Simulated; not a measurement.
## Single-point calculation of La₂Tl₃Sn₃

The run: single-point calculation of La₂Tl₃Sn₃ (8 atoms in the cell). Method and program: DFT PBEsol, scalar-relativistic, plane waves, PAW, no spin polarisation.

The structure derives from a Materials Project entry. Figures and captions count atoms from 1; the log counts them from 0 in places.

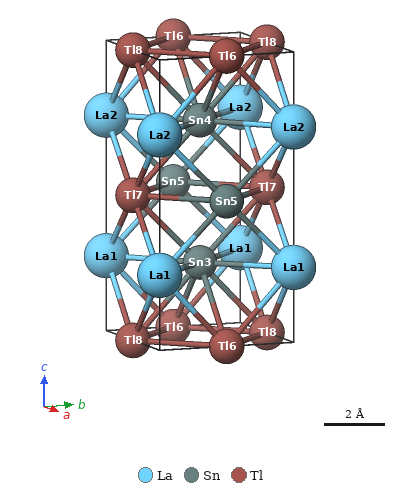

The input geometry (ball-and-stick view of the cell of the calculation, seen slightly off an axis; atoms are numbered from 1 in the order of the input). An atom can appear more than once, as a periodic image.

**Summary**

- outcome: converged
- space group (tolerance 0.01 Å): Pmmm (47)
- electrons treated: 103
- free energy: −64063.1455 eV
- Fermi energy: 11.312 eV
- gap on the k-point mesh: none (metallic)
- pressure: −2.84 GPa
- largest force (length of the vector): 0.146 eV/Å
- hardware: 8 threads of Arm Neoverse V1, 24 GiB of memory available, shared host
- wall time: 2.7 s (CPU time 19 s)
- peak memory: 1.1 GiB

**Notes**

Spin–orbit coupling is left out, which matters for Tl.

**Input file**
```yaml
crystal:
  lattice:
    - [4.80532942, 0.0, 0.0]
    - [0.0, 4.83628614, 0.0]
    - [0.0, 0.0, 9.84006866]
  atoms:
    - { symbol: La, position: [0.0, 0.0, 0.25812142] }
    - { symbol: La, position: [0.0, 0.0, 0.74187858] }
    - { symbol: Sn, position: [0.5, 0.5, 0.25501699] }
    - { symbol: Sn, position: [0.5, 0.5, 0.74498301] }
    - { symbol: Sn, position: [0.0, 0.5, 0.5] }
    - { symbol: Tl, position: [0.0, 0.5, 0.0] }
    - { symbol: Tl, position: [0.5, 0.0, 0.5] }
    - { symbol: Tl, position: [0.5, 0.0, 0.0] }
basis:
  ecutwfc: 420
kpoints:
  mp_grid: { grid: [4, 4, 2] }
hamiltonian:
  xc: pbesol
scf:
  occupations: { method: gaussian, width: 0.1 }
output:
  forces: true
  stress: true
  eigenvalues: true
```

Launch command:
```bash
dft run input.yaml --threads 8 --pin off --max-ram 14336MiB --backend cpu --events-out ev --progress --plain --runs-dir out
```

**Log**
```
Engine: dft, aarch64-unknown-linux-gnu
Pseudopotentials: kind: paw
Pseudopotential: La, paw, valence charge 11, recommended cutoff 420 eV (normal), La.paw
Pseudopotential: Sn, paw, valence charge 14, recommended cutoff 420 eV (normal), Sn.paw
Pseudopotential: Tl, paw, valence charge 13, recommended cutoff 420 eV (normal), Tl.paw
Functional definition: PBEsol
  exchange = pbesol_x
  correlation = pbesol_c
Crystal: 8 atoms, lattice volume = 228.683 Å³
Basis set: ecut = 420 eV, 4437 PW (Γ), exchange–correlation on 72×72×144 points (8 copies of the dense FFT grid, shifted against one another)
Bands: 62, of which v1, the nominal top of the filled ones, is band 52 counted from 1 (51 counted from 0)
Symmetry: 8 space group operations
Space group: Pmmm (ITA 47), of the structure as read, at distance tolerance 6.1e-5 Å
k-points: 18 of 32
Non-local potential: La, projectors of the file, l = 0: 3, l = 1: 2, l = 2: 2, l = 3: 3
Non-local potential: Sn, projectors of the file, l = 0: 2, l = 1: 2, l = 2: 2, l = 3: 2
Non-local potential: Tl, projectors of the file, l = 0: 2, l = 1: 2, l = 2: 2, l = 3: 1
PAW form: soft (Blöchl's): semilocal exchange-correlation on the pseudo side does not see the compensation charge
PAW frozen core: La, regenerated for the run's functional, and the local potential with it (the file was generated under x = pbe(κ = 0.804, μ = 0.2195149727645171), c = pbe(β = 0.06672455060314922))
PAW frozen core: Sn, regenerated for the run's functional, and the local potential with it (the file was generated under x = pbe(κ = 0.804, μ = 0.2195149727645171), c = pbe(β = 0.06672455060314922))
PAW frozen core: Tl, regenerated for the run's functional, and the local potential with it (the file was generated under x = pbe(κ = 0.804, μ = 0.2195149727645171), c = pbe(β = 0.06672455060314922))
PAW one-centre angular grid: La, 590 points (default); XC on 64 Gauss nodes
PAW one-centre angular grid: Sn, 590 points (default); XC on 64 Gauss nodes
PAW one-centre angular grid: Tl, 590 points (default); XC on 64 Gauss nodes
Initial density: superposition of atomic densities (neutral atoms: chi_scale 0, normalization atom), corrected by the library's trained network
Initial wavefunctions: pseudopotential atomic-orbital guess
Functional: x = pbesol(κ = 0.804, μ = 0.12345679012345678), c = pbesol(β = 0.046)
SCF iter   1: F=—  HF=-64063.159206 eV  |F-HF|=—  |Δ(HF+E_count)|=         —  Δρ=2.90e-3  dr2=7.46e-2  ethr=1.77e-3  ⟨swp⟩=6.4  Hψ=4426  notcnv=0
preconditioner: auto → Kerker (q_TF=auto, 2.389 Å⁻¹)  [metal: Δε(μ)=0.007 eV  Ē_g=14.279 eV  σ=0.100 eV  W_gap=0.04  n_scr=54 (ndim 8)  ℏωp=24.4 eV  f_vac=0.000  D(μ)=7.23/eV (n_scr^D=54)]
SCF iter   2: F=—  HF=-64063.149234 eV  |F-HF|=—  |Δ(HF+E_count)|=   9.97e-3  Δρ=1.68e-3  dr2=3.12e-2  ethr=7.24e-5  ⟨swp⟩=2.4  Hψ=1862  notcnv=0  defer=72
SCF iter   3: F=—  HF=-64063.145775 eV  |F-HF|=—  |Δ(HF+E_count)|=   3.46e-3  Δρ=5.41e-4  dr2=9.54e-4  ethr=3.03e-5  ⟨swp⟩=2.6  Hψ=2014  notcnv=0  defer=72
SCF iter   4: F=—  HF=-64063.145522 eV  |F-HF|=—  |Δ(HF+E_count)|=   2.52e-4  Δρ=1.49e-4  dr2=1.46e-4  ethr=9.26e-7  ⟨swp⟩=2.0  Hψ=1942  notcnv=0  defer=72
SCF iter   5: F=—  HF=-64063.145487 eV  |F-HF|=—  |Δ(HF+E_count)|=   3.53e-5  Δρ=5.76e-5  dr2=1.65e-5  ethr=1.42e-7  ⟨swp⟩=2.0  Hψ=1940  notcnv=0  defer=72
SCF iter   6: F=—  HF=-64063.145546 eV  |F-HF|=—  |Δ(HF+E_count)|=   5.89e-5  Δρ=1.70e-5  dr2=1.12e-6  ethr=1.61e-8  ⟨swp⟩=2.0  Hψ=2004  notcnv=0  defer=72
SCF iter   7: F=-64063.145546 eV  HF=-64063.145546 eV  |F-HF|=5.19e-8  |Δ(HF+E_count)|=   3.13e-7  Δρ=3.60e-6  dr2=8.66e-8  ethr=9.71e-11  ⟨swp⟩=13.0  Hψ=6627  notcnv=0
SCF 1 converged in 7 iterations: F = -64063.145546 eV  dr2 = 8.66e-8
  greatest PAW one-centre occupation: 0.991 electrons in one spin orbital (limit 2), on the Sn atom at site 4 (counted from 0), in its partial waves of l = 2
SCF converged after 7 iterations
Free energy (F): -64063.145546 eV
Harris-Foulkes:  -64063.145546 eV  (|F-HF|=5.19e-8)
Internal energy: -64063.109797 eV  (E = F + TS)
E sigma→0 (E₀):  -64063.127672 eV
Entropy (-TS):   -0.035748 eV (-4.469 meV/atom)
Fermi energy:    11.312231 eV
--- Per-component energies (eV) ---
  E_band       = -246.620160
  E_kinetic    = 1947.367463
  E_local      = -5819.094411  (includes V_loc(G=0)·N_el)
  E_nonlocal   = 1058.853228
  E_hartree    = 2799.026431
  E_xc         = -2100.736817
  E_vxc        = -1012.299508  (∫ρ·V_xc dr)
  E_paw        = -52907.954349  (= ΣΔE_a)
  E_vpaw       = -2019.495712  (= ΣTr[D̂ρ^β])
  E_aug_tail   = 0.000101  (compensation charges beyond the density's cutoff)
  E_ewald      = -9041.879777
  E_core_change = 1.308333  (= ΣΔE_core)
  E_smearing   = -0.035748  (= −TS)
  E_closure    = 0.000000  (closes the sum)
  Σ components = -64063.145546   (vs F -64063.145546, Δ=0.00e0)
--- Forces (eV/Å), atoms counted from 1 ---
  atom   1  La     0.00000000     0.00000000     0.02335209
  atom   2  La     0.00000000    -0.00000000    -0.02335209
  atom   3  Sn     0.00000000    -0.00000000    -0.14573381
  atom   4  Sn     0.00000000     0.00000000     0.14573381
  atom   5  Sn     0.00000000    -0.00000000     0.00000000
  atom   6  Tl     0.00000000    -0.00000000     0.00000000
  atom   7  Tl     0.00000000    -0.00000000     0.00000000
  atom   8  Tl     0.00000000     0.00000000     0.00000000
  max |Σ_I F_I| component: 1.34e-29 eV/Å
--- Stress (GPa, compression-positive) ---
       -2.688780      -0.000000       0.000000
       -0.000000      -3.068340      -0.000000
        0.000000      -0.000000      -2.771810
  P = ⅓ Tr σ = -2.8430 GPa (-28.430 kbar)
--- Band table (eV; the first three rows and the last of 18) ---
  k-point 0: bands = ["-21.5330", "-21.5296", "-9.9737", "-9.9532", "-9.9090", "-9.8964", "-9.8953", "-9.8899", "-9.8899", "-9.8808", "-9.8637", "-9.8634", "-9.8556", "-9.8497", "-9.8281", "-9.8258", "-9.8063", "-5.4071", "-5.2683", "-5.2661", "-5.2556", "-5.2476", "-5.2425", "-0.4383", "-0.3052", "-0.2311", "-0.1861", "-0.1638", "-0.1190", "-0.0963", "-0.0917", "-0.0754", "-0.0576", "0.0457", "0.0515", "0.0824", "0.1701", "0.3860", "1.6124", "3.2462", "3.5456", "6.3092", "6.6674", "7.5385", "9.2583", "9.2945", "9.3005", "9.9413", "9.9528", "10.0055", "11.4545", "11.5756", "12.1453", "12.2878", "12.4437", "12.4769", "12.5987", "13.0556", "13.0855", "13.0972", "13.1135", "13.1467"]
  k-point 1: bands = ["-21.5320", "-21.5306", "-9.9736", "-9.9527", "-9.9104", "-9.8964", "-9.8952", "-9.8901", "-9.8890", "-9.8810", "-9.8636", "-9.8633", "-9.8557", "-9.8497", "-9.8285", "-9.8257", "-9.8060", "-5.3548", "-5.3233", "-5.2630", "-5.2585", "-5.2553", "-5.2350", "-0.4383", "-0.2991", "-0.2300", "-0.1641", "-0.1603", "-0.1191", "-0.1152", "-0.1013", "-0.0738", "-0.0576", "0.0426", "0.0496", "0.0811", "0.1701", "0.3860", "1.9409", "2.2680", "5.0893", "5.1765", "6.7285", "7.3498", "9.2899", "9.3267", "9.9993", "10.0382", "10.2844", "10.3679", "10.9440", "11.2912", "11.5826", "11.7567", "11.7736", "11.8249", "13.0492", "13.0894", "13.0971", "13.1163", "13.1446", "13.1653"]
  k-point 2: bands = ["-21.5311", "-21.5281", "-9.9735", "-9.9555", "-9.9112", "-9.8977", "-9.8955", "-9.8899", "-9.8894", "-9.8824", "-9.8622", "-9.8616", "-9.8605", "-9.8533", "-9.8266", "-9.8257", "-9.8042", "-5.3903", "-5.3229", "-5.3055", "-5.2560", "-5.2473", "-5.2282", "-0.3346", "-0.2295", "-0.1707", "-0.1664", "-0.1408", "-0.1059", "-0.1022", "-0.0850", "-0.0763", "-0.0729", "0.0084", "0.0166", "0.0517", "0.1123", "0.2450", "2.0797", "3.4740", "4.0055", "5.4396", "6.0764", "6.6658", "8.9679", "9.2998", "9.3237", "10.2440", "10.3330", "10.5573", "10.7157", "11.2105", "11.2136", "12.1759", "12.2231", "12.6012", "12.8700", "12.9941", "13.0335", "13.0753", "13.1326", "13.1361"]
  k-point 17: bands = ["-21.5256", "-21.5247", "-9.9355", "-9.9331", "-9.9103", "-9.9084", "-9.9044", "-9.8990", "-9.8911", "-9.8845", "-9.8818", "-9.8673", "-9.8531", "-9.8443", "-9.8215", "-9.8172", "-9.8087", "-5.3550", "-5.3485", "-5.3482", "-5.3454", "-5.3258", "-5.2783", "-0.2878", "-0.2833", "-0.2544", "-0.1782", "-0.1532", "-0.1321", "-0.1085", "-0.0544", "-0.0404", "-0.0226", "-0.0030", "0.0299", "0.0956", "0.1456", "0.1482", "3.9886", "4.1232", "4.5304", "4.9622", "5.2859", "5.2967", "8.4127", "8.6387", "8.9376", "8.9846", "9.2052", "9.7562", "9.8202", "9.8212", "12.6829", "12.7514", "12.7854", "12.7932", "13.0419", "13.0639", "13.0651", "13.0707", "13.0725", "13.1014"]
```

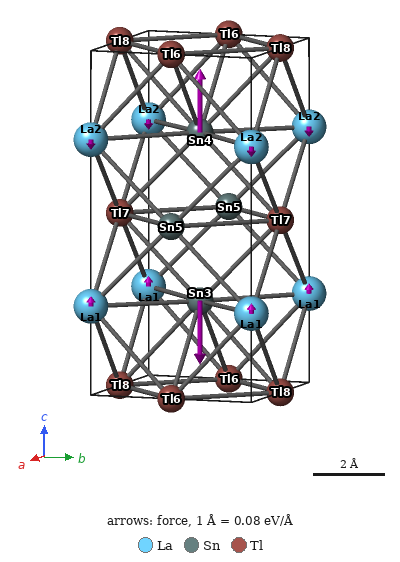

Forces on the atoms as pink arrows (ball-and-stick view of the cell of the calculation, seen slightly off an axis; atoms are numbered from 1 in the order of the input). The largest act on Sn3, Sn4 (0.15 eV/Å). The geometry is not a stationary point of this energy.

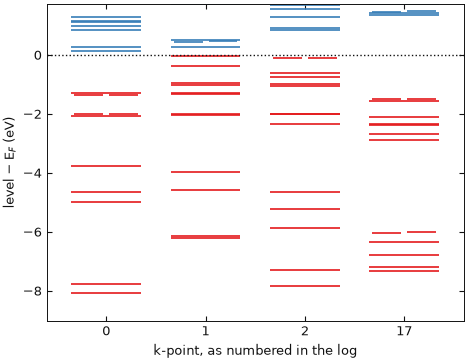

Kohn–Sham levels near the Fermi level (dotted) at the few k-points that the log prints; levels within 0.02 eV of each other stand side by side. The system is metallic on the full mesh.
